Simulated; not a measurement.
# MoP (P-6m2): electron–phonon coupling and resistivity

How good a conductor is MoP (P-6m2) when only phonons scatter, and how much computing does the answer need?

Method: DFT PBE, scalar-relativistic, plane waves, PAW.

The experiments to compare with:

For MoP (single crystal grown by chemical vapor transport), “Extremely high conductivity observed in the triple point topological metal MoP” (2019, pmc:6554310) gives, by specific heat: Sommerfeld coefficient γ (electronic specific heat coefficient) 2.37 mJ/(mol K²).

This is a report of a sequence of runs, with most program output left out.

**1. The starting structure**

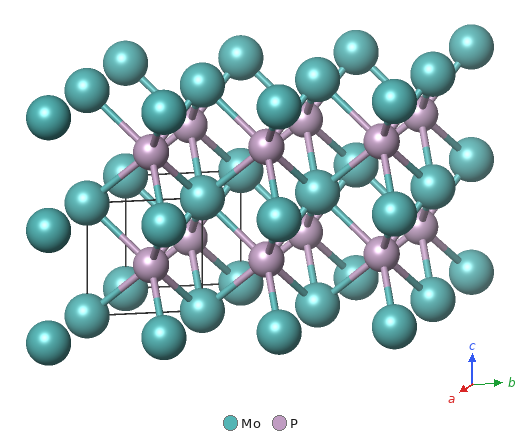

Start, viewed slightly off an axis; molybdenum teal, phosphorus pink. 2×3×2 cells are drawn. Bonds to atoms that aren't drawn are left out. Some periodic images of atoms are drawn too.

Coordinates:

```cif
data_structure
_symmetry_space_group_name_H-M 'P-6m2'
_symmetry_Int_Tables_number 187
_cell_length_a 3.2230
_cell_length_b 3.2230
_cell_length_c 3.1910
_cell_angle_alpha 90.000
_cell_angle_beta 90.000
_cell_angle_gamma 120.000
_cell_volume 28.71
loop_
_atom_site_label
_atom_site_type_symbol
_atom_site_symmetry_multiplicity
_atom_site_Wyckoff_symbol
_atom_site_fract_x
_atom_site_fract_y
_atom_site_fract_z
_atom_site_occupancy
Mo1 Mo 1 a 0.00000 0.00000 0.00000 1
P1 P 1 d 0.33333 0.66667 0.50000 1
```

**2. Relaxation**

The structure is brought to rest under this functional.

File input.yaml:

```yaml
crystal:
  lattice:
    - [3.223, 0.0, 0.0]
    - [-1.6115, 2.7911998764, 0.0]
    - [0.0, 0.0, 3.191]
  atoms:
    - { symbol: Mo, position: [0.0, 0.0, 0.0] }
    - { symbol: P, position: [0.3333333333, 0.6666666667, 0.5] }
kpoints:
  mp_grid: { grid: [12, 12, 10] }
hamiltonian:
  xc: pbe
scf:
  occupations: { method: gaussian, width: 0.1 }
output:
  forces: true
  stress: true
  eigenvalues: true
relax:
  adjacent_minimum: "off"
  f_tol: 0.005
  max_steps: 80
  cell: { stress_tol: 0.05 }
```

Launch:

```console
dft run input.yaml --threads 4 --pin off --max-ram 10240MiB --backend cpu --events-out ev --progress --plain --runs-dir out
```

Elapsed: 5.6 s, on 4 threads of Arm Neoverse V2, shared host; peak memory 0.38 GiB.

Step by step:

| step | energy less that of the first step (eV) | largest force component (eV/Å) | pressure (GPa) | volume (Å³) |
| --- | --- | --- | --- | --- |
| 1 | 0.0000 | 0.0000 | 2.65 | 28.71 |
| 2 | -0.0017 | 0.0000 | -0.75 | 29.20 |
| 3 | -0.0030 | 0.0000 | 0.01 | 29.06 |
| 4 | -0.0030 | 0.0000 | 0.00 | 29.06 |
| 5* | -0.0031 | 0.0000 | 0.01 | 29.06 |

Relaxation steps marked * repeat the geometry before them on a plane-wave basis chosen anew for their cell, so energy and pressure can jump there.

The run keeps the 12 symmetry operations that it works with, so distortions that break them were not tested.

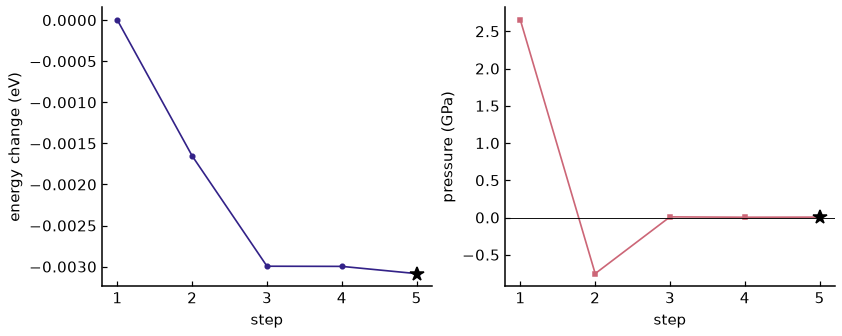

Energy and pressure along the relaxation. Stars mark steps on a basis chosen anew.

| conventional cell, symmetrised | before | after | change |
| --- | --- | --- | --- |
| a (Å) | 3.223 | 3.241 | +0.6 % |
| b (Å) | 3.223 | 3.241 | +0.6 % |
| c (Å) | 3.191 | 3.194 | +0.1 % |
| volume (Å³/atom) | 14.35 | 14.53 | +1.2 % |

Final coordinates:

```xyz
2
Lattice="3.2413 0.0000 0.0000 -1.6207 2.8071 0.0000 0.0000 0.0000 3.1942" Properties=species:S:1:pos:R:3 pbc="T T T"
Mo    0.0000    0.0000    0.0000
P     0.0000    1.8714    1.5971
```

Numbers from this step:

* pressure: 0.005204 GPa
* volume per atom: 14.53 Å³
* metallic on mesh: yes
* gap on the k-mesh: 0 eV

The largest force is now zero by symmetry and the largest stress component 0.0061 GPa.

**3. Tight relaxation**

No force is left; the cell is relaxed once more with another smearing and tight thresholds.

input.yaml, the sections that differ from step 2:

```yaml
crystal:
  lattice:
    - [3.2413437326, 0.0, 0.0]
    - [-1.6206718663, 2.8070860149, 0.0]
    - [0.0, 0.0, 3.1941816377]
  atoms:
    - { symbol: Mo, position: [0.0, 0.0, 0.0] }
    - { symbol: P, position: [0.3333333333, 0.6666666667, 0.5] }
scf:
  occupations: { method: methfessel_paxton, width: 0.2 }
relax:
  adjacent_minimum: "off"
  f_tol: 0.001
  max_steps: 60
  cell: { stress_tol: 0.01 }
# kpoints, hamiltonian, output: as in step 2
```

It took 3.2 s on 4 threads; peak memory 0.38 GiB; 12 s of CPU time.

Little changed from the start: no atom moved by 0.005 Å and no cell edge by 0.1 %.

Numbers from this step:

```
pressure : 0.004629 GPa
```

The largest force is now zero by symmetry and the largest stress component 0.0068 GPa, small enough for phonons.

**4. Phonons: q 2×2×2, k 6×6×6**

Couplings are defined for a stable lattice alone, so phonons come first.

File input.yaml:

```yaml
crystal:
  lattice:
    - [3.2411872066, 0.0, 0.0]
    - [-1.6205936033, 2.8069504594, 0.0]
    - [0.0, 0.0, 3.1941829959]
  atoms:
    - { symbol: Mo, position: [0.0, 0.0, 0.0] }
    - { symbol: P, position: [0.3333333333, 0.6666666667, 0.5] }
kpoints:
  mp_grid: { grid: [6, 6, 6] }
hamiltonian:
  xc: pbe
scf:
  occupations: { method: methfessel_paxton, width: 0.2 }
output:
  eigenvalues: true
phonons:
  method: dfpt
  qmesh: [2, 2, 2]
  temperatures: { t_max: 1000, t_step: 50 }
  qpath:
    path:
      - [[0.0, 0.0, 0.0], [0.5, 0.0, 0.0], [0.33333333, 0.33333333, 0.0], [0.0, 0.0, 0.0], [0.0, 0.0, 0.5], [0.5, 0.0, 0.5], [0.33333333, 0.33333333, 0.5], [0.0, 0.0, 0.5]]
      - [[0.5, 0.0, 0.5], [0.5, 0.0, 0.0]]
      - [[0.33333333, 0.33333333, 0.5], [0.33333333, 0.33333333, 0.0]]
    npoints: 10
```

It took 8.7 s on 4 threads; peak memory 0.41 GiB.

This step gave:

| Item | Value |
| --- | --- |
| zero point energy | 0.1041 eV/cell |
| share of imaginary modes in the plain interpolation between solved wavevectors | 0 |
| highest frequency, solved or plainly interpolated | 430.2 cm⁻¹ |
| Debye temperature (second moment) | 555 K |

Solved on the 2×2×2 mesh alone; all other wavevectors are interpolated. Phonon branches along the path, in cm⁻¹:

| point | branch 1 | branch 2 | branch 3 | branch 4 | branch 5 | branch 6 |
| --- | --- | --- | --- | --- | --- | --- |
| Γ | 0 | 0 | 0 | 399 | 400 | 400 |
| M | 121 | 195 | 221 | 347 | 376 | 430 |
| K | 173 | 206 | 223 | 340 | 387 | 412 |
| Γ | 0 | 0 | 0 | 399 | 400 | 400 |
| A | 193 | 193 | 268 | 295 | 295 | 416 |
| L | 173 | 209 | 236 | 341 | 387 | 403 |
| H | 160 | 219 | 232 | 356 | 388 | 402 |
| A | 193 | 193 | 268 | 295 | 295 | 416 |
| jump to L | 173 | 209 | 236 | 341 | 387 | 403 |
| M | 121 | 195 | 221 | 347 | 376 | 430 |
| jump to H | 160 | 219 | 232 | 356 | 388 | 402 |
| K | 173 | 206 | 223 | 340 | 387 | 412 |

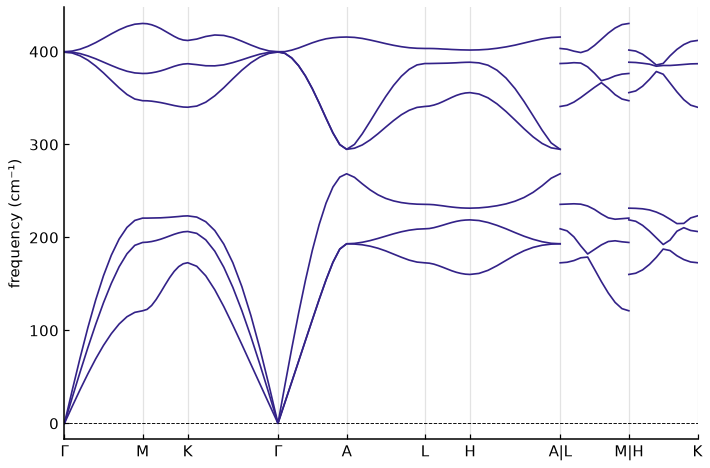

Phonon branches along the path.

Lowest modes at the softest wavevector of the mesh. The modes at q = (0.000, 0.500, 0.000) (shares of kinetic energy by element, %):

| mode | frequency (cm⁻¹) | Mo % | P % |
| --- | --- | --- | --- |
| 1 | 121.1 | 74 | 26 |
| 2 | 194.6 | 95 | 5 |
| 3 | 220.8 | 100 | 0 |
| 4 | 347.1 | 5 | 95 |
| 5 | 376.4 | 26 | 74 |
| 6 | 430.2 | 0 | 100 |

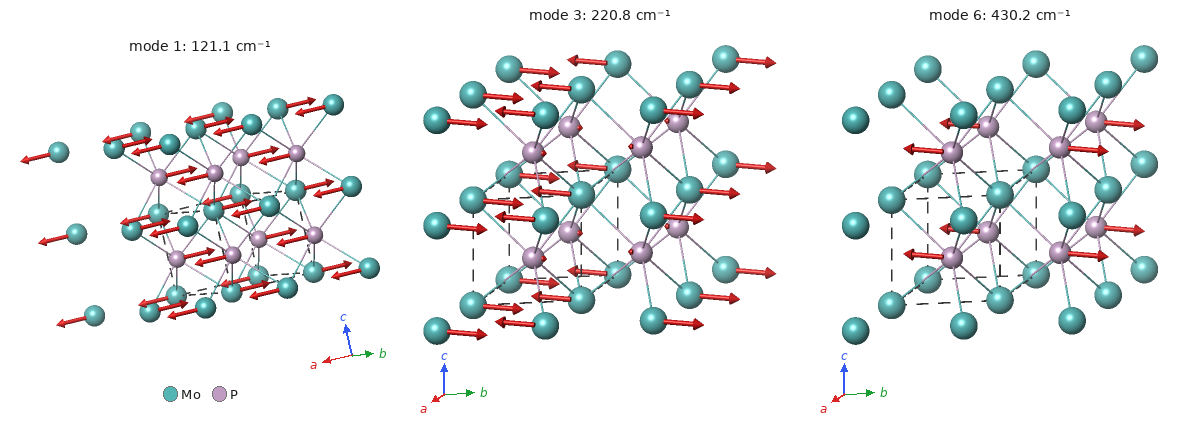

Displacement patterns of modes 1, 3 and 6 at q = (0.000, 0.500, 0.000); arrows are exaggerated. Bonds to atoms that aren't drawn are left out. 2×2×2 cells are drawn. Some periodic images of atoms are drawn too.

Among the solved wavevectors the lowest mode, translations apart, is 121 cm⁻¹, so these are real on this k mesh.

**5. Resistivity: q 2×2×2, k 6×6×6, scattering 12×12×8**

A first run on coarse meshes.

input.yaml, as its differences from that of step 4:

```diff
@@ -26 +26,6 @@
     npoints: 10
+  electrical_resistivity:
+    mesh: [12, 12, 8]
+    temperatures: [20.0, 50.0, 80.0, 100.0, 150.0, 200.0, 273.0, 300.0, 400.0, 500.0, 600.0, 800.0]
+  superconductivity: { mesh: [12, 12, 8], eliashberg_equations: false }
+  electron_occupations: "off"
```

It took 23 s on 4 threads; peak memory 0.5 GiB.

Numbers from this step:

```yaml
resistivity_at_300_k: 12.23 μΩ cm, mean of the axes
coupling_constant_lambda: 0.2629
density_of_states_at_the_fermi_level: 0.3817 states/eV a spin and cell
log_mean_phonon_energy_omega_log: 26.68 meV
transport_coupling_constant_lambda_tr: 0.309, 0.309, 0.3176 (xx, yy, zz)
drude_plasma_energy: 5.068, 5.068, 5.31 eV (xx, yy, zz)
resistivity_times_mean_free_path: 12.36, 12.36, 12.11 × 10⁻¹⁶ Ω m² (xx, yy, zz)
second_moment_phonon_energy_omega: 31.77 meV
coupling_lambda_by_branch: 0.0812, 0.0667, 0.0383, 0.0242, 0.0214, 0.0311 (branches by rank of frequency)
```

Resistivity, by row:

| T (K) | ρ_xx (μΩ cm) | ρ_yy | ρ_zz | ρ by Ziman's lowest order, mean | ρ by relaxation times, mean | within 2 % of the coarser mesh |
| --- | --- | --- | --- | --- | --- | --- |
| 20 | 0.001062 | 0.001062 | 0.001047 | 0.002341 | 0.002985 | no |
| 50 | 0.185 | 0.185 | 0.1634 | 0.3058 | 0.1985 | no |
| 80 | 1.025 | 1.025 | 0.8579 | 1.331 | 0.9794 | no |
| 100 | 1.891 | 1.891 | 1.577 | 2.242 | 1.756 | no |
| 150 | 4.511 | 4.511 | 3.831 | 4.825 | 4.108 | no |
| 200 | 7.293 | 7.293 | 6.313 | 7.523 | 6.639 | no |
| 273 | 11.29 | 11.29 | 9.921 | 11.42 | 10.3 | no |
| 300 | 12.73 | 12.73 | 11.23 | 12.85 | 11.63 | no |
| 400 | 17.97 | 17.97 | 15.96 | 18.02 | 16.44 | no |
| 500 | 23.06 | 23.06 | 20.58 | 23.08 | 21.13 | no |
| 600 | 28.06 | 28.06 | 25.15 | 28.06 | 25.74 | no |
| 800 | 37.87 | 37.87 | 34.21 | 37.91 | 34.84 | no |

By its own test the run is not converged in the mesh. λ = 0.263 and 12.2 μΩ cm at 300 K. The run's own test puts 144 % between its two finest meshes on the component of the resistivity at 300 K that moves most, so it is not converged. By the run's own test λ moves by 19 % between its two finest scattering meshes.

**6. Coupling and resistivity: q 3×3×2, k 9×9×8, scattering 12×12×12**

The next rung changes the q mesh, which sets the reach of the force constants and couplings; the k mesh of the density and its response; the scattering mesh, which samples the Fermi surface.

input.yaml, the sections that differ from step 5:

```yaml
kpoints:
  mp_grid: { grid: [9, 9, 8] }
phonons:
  method: dfpt
  qmesh: [3, 3, 2]
  temperatures: { t_max: 1000, t_step: 50 }
  qpath:
    path:
      - [[0.0, 0.0, 0.0], [0.5, 0.0, 0.0], [0.33333333, 0.33333333, 0.0], [0.0, 0.0, 0.0], [0.0, 0.0, 0.5], [0.5, 0.0, 0.5], [0.33333333, 0.33333333, 0.5], [0.0, 0.0, 0.5]]
      - [[0.5, 0.0, 0.5], [0.5, 0.0, 0.0]]
      - [[0.33333333, 0.33333333, 0.5], [0.33333333, 0.33333333, 0.0]]
    npoints: 10
  electrical_resistivity:
    mesh: [12, 12, 12]
    temperatures: [20.0, 50.0, 80.0, 100.0, 150.0, 200.0, 273.0, 300.0, 400.0, 500.0, 600.0, 800.0]
  superconductivity: { mesh: [12, 12, 12] }
# crystal, hamiltonian, scf, output: as in step 5
```

Elapsed: 60 s, on 4 threads; peak memory 0.57 GiB.

This step gave:

- zero point energy: 0.1038 eV/cell
- highest frequency, solved or plainly interpolated: 433.5 cm⁻¹
- Debye temperature (second moment): 552 K
- resistivity at 300 K: 11.87 μΩ cm, mean of the axes
- coupling constant λ: 0.2714
- density of states at the Fermi level: 0.3987 states/eV a spin and cell
- log mean phonon energy ħω_log: 27.43 meV
- transport coupling constant λ_tr: 0.3147, 0.3147, 0.3315 (xx, yy, zz)
- Drude plasma energy: 4.985, 4.985, 6.049 eV (xx, yy, zz)
- resistivity times mean free path: 13.05, 13.05, 8.986 × 10⁻¹⁶ Ω m² (xx, yy, zz)
- second-moment phonon energy ħω₂: 32.29 meV
- coupling λ by branch: 0.0924, 0.0542, 0.0396, 0.0281, 0.0233, 0.0339 (branches by rank of frequency)

The Eliashberg function α²F has structure finer than the step of the table below, so its rows give means over 5 meV, whole bins alone (the curve runs from 0.21 to 53.5 meV). Peaks (meV: height): α²F 20.8: 0.292, 24.1: 0.229, 26.2: 0.197, 29.6: 0.110, 45.6: 0.366, 50.2: 0.287; α²F tr 20.8: 0.420, 24.1: 0.304, 26.2: 0.285, 29.6: 0.129, 45.6: 0.455, 50.2: 0.312.

Eliashberg function α²F against phonon energy; means over each step:

| phonon energy (meV) | α²F | α²F tr |
| --- | --- | --- |
| 5 | 5.3e-4 | 1.1e-4 |
| 10 | 0.00458 | 0.00296 |
| 15 | 0.0306 | 0.0296 |
| 20 | 0.166 | 0.220 |
| 25 | 0.152 | 0.203 |
| 30 | 0.0546 | 0.0686 |
| 35 | 0.00103 | 8.6e-4 |
| 40 | 0.0328 | 0.0321 |
| 45 | 0.184 | 0.204 |
| 50 | 0.169 | 0.155 |

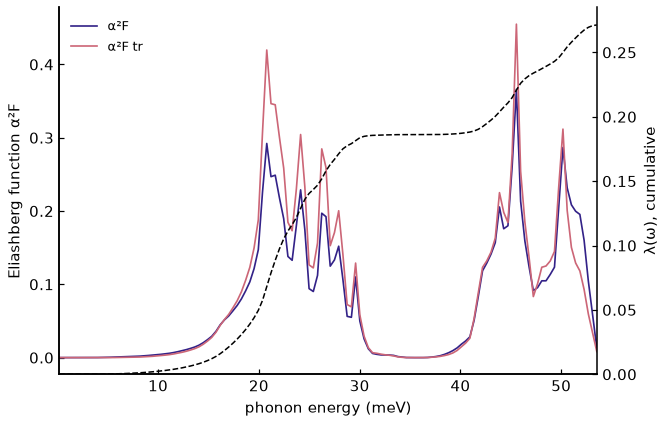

Eliashberg function α²F against phonon energy. The dashed line is the running λ.

Some states were left unconverged by the eigensolver. By its own test the run is not converged in the mesh. λ = 0.271 and 11.9 μΩ cm at 300 K, against 0.263 and 12.2 in the run with q 2×2×2, k 6×6×6, scattering 12×12×8 (+3.2 % and -2.9 %). The run's own test puts 65 % between its two finest meshes on the component of the resistivity at 300 K that moves most, more than that change. By the run's own test λ moves by 12 % between its two finest scattering meshes.

**7. Resistivity: q 3×3×3, k 9×9×9, scattering 18×18×12**

The next rung changes the q mesh, which sets the reach of the force constants and couplings; the k mesh of the density and its response; the scattering mesh, which samples the Fermi surface; the phonon self-energy between the q points, now taken in.

input.yaml, the sections that differ from step 6:

```yaml
kpoints:
  mp_grid: { grid: [9, 9, 9] }
phonons:
  method: dfpt
  qmesh: [3, 3, 3]
  temperatures: { t_max: 1000, t_step: 50 }
  qpath:
    path:
      - [[0.0, 0.0, 0.0], [0.5, 0.0, 0.0], [0.33333333, 0.33333333, 0.0], [0.0, 0.0, 0.0], [0.0, 0.0, 0.5], [0.5, 0.0, 0.5], [0.33333333, 0.33333333, 0.5], [0.0, 0.0, 0.5]]
      - [[0.5, 0.0, 0.5], [0.5, 0.0, 0.0]]
      - [[0.33333333, 0.33333333, 0.5], [0.33333333, 0.33333333, 0.0]]
    npoints: 10
  electrical_resistivity:
    mesh: [18, 18, 12]
    temperatures: [20.0, 50.0, 80.0, 100.0, 150.0, 200.0, 273.0, 300.0, 400.0, 500.0, 600.0, 800.0]
  superconductivity: { mesh: [18, 18, 12] }
# crystal, hamiltonian, scf, output: as in step 6
```

Elapsed: 2.8 min, on 4 threads; peak memory 2.3 GiB; 11 min of CPU time.

Numbers from this step:

```yaml
zero_point_energy: 0.1043 eV/cell
highest_frequency_solved_or_plainly_interpolated: 433.9 cm⁻¹
debye_temperature_second_moment: 554 K
resistivity_at_300_k: 11.4 μΩ cm, mean of the axes
coupling_constant_lambda: 0.2678
density_of_states_at_the_fermi_level: 0.4037 states/eV a spin and cell
log_mean_phonon_energy_omega_log: 27.99 meV
transport_coupling_constant_lambda_tr: 0.3087, 0.3087, 0.3364 (xx, yy, zz)
drude_plasma_energy: 5.056, 5.056, 6.03 eV (xx, yy, zz)
resistivity_times_mean_free_path: 12.73, 12.73, 9.091 × 10⁻¹⁶ Ω m² (xx, yy, zz)
second_moment_phonon_energy_omega: 32.83 meV
coupling_lambda_by_branch: 0.0891, 0.0564, 0.0353, 0.0266, 0.0225, 0.0378 (branches by rank of frequency)
```

By its own test the run is not converged in the mesh. λ = 0.268 and 11.4 μΩ cm at 300 K, against 0.271 and 11.9 in the run with q 3×3×2, k 9×9×8, scattering 12×12×12 (-1.3 % and -4.0 %). The run's own test puts 65 % between its two finest meshes on the component of the resistivity at 300 K that moves most, more than that change. By the run's own test λ moves by 13 % between its two finest scattering meshes.

**8. Cost and result by level**

Times are for 4 threads of Arm Neoverse V2, shared host. The runs compared:

| no. | run | resistivity at 300 K (μΩ cm, mean of the axes) | coupling constant λ | log mean phonon energy ħω_log (meV) | time | memory (GiB) |
| --- | --- | --- | --- | --- | --- | --- |
| 1 | q 2×2×2, k 6×6×6, scattering 12×12×8 | 12.23 | 0.2629 | 26.68 | 23 s | 0.50 |
| 2 | q 3×3×2, k 9×9×8, scattering 12×12×12 | 11.87 | 0.2714 | 27.43 | 60 s | 0.57 |
| 3 | q 3×3×3, k 9×9×9, scattering 18×18×12 | 11.4 | 0.2678 | 27.99 | 2.8 min | 2.3 |

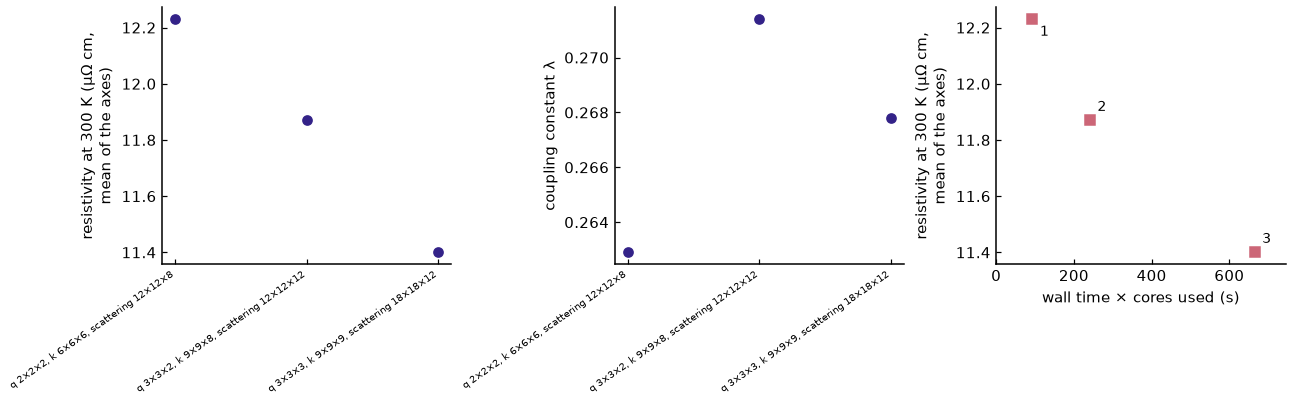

The series as plots; the last panel sets the first result against cost, with the runs numbered as in the table.

(Continued in part 2 of 2.)

[Logs are printed without paths, hosts, clocks, repeated set-up lines and the standing remarks that a program may print on its own settings, such as how far it seeks lower states.]

[Hosts, paths, dates, database ids (printed as entryN), source tags and the programs' standing remarks are cut or masked in the printed files.]
